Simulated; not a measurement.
# GdAl: which moments are parallel?

GdAl, orthorhombic, space group Cmcm (No. 63). Collinear spins, LDA+U. Red arrows stand for moments up, blue ones for moments down; the arrows' direction in space is only a way to draw them. Other atoms are drawn small. Thin lines mark a cell that repeats in the calculation.

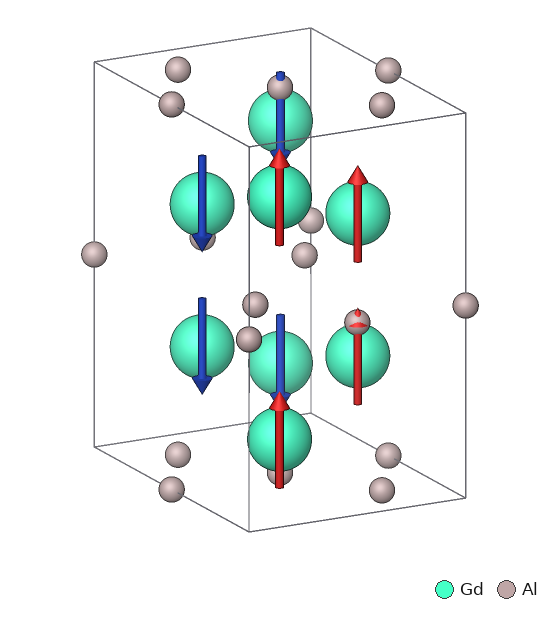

The Gd atoms carry 7.21 μB each, as the program attributes them to the atoms. Counted once each, as many moments point up as down, so the order is antiferromagnetic. Seen from any one Gd atom, both Gd at 3.37 Å are parallel; the one Gd at 3.39 Å is parallel; both Gd at 3.61 Å are antiparallel. One run doesn't tell whether another order has a lower energy.

Measured cost: 82 s on 4 threads of Arm Neoverse V1, shared host (SCF, LDA+U, spin-polarised, GdAl, 16 atoms, k-mesh 3×6×6, cutoff 420 eV).
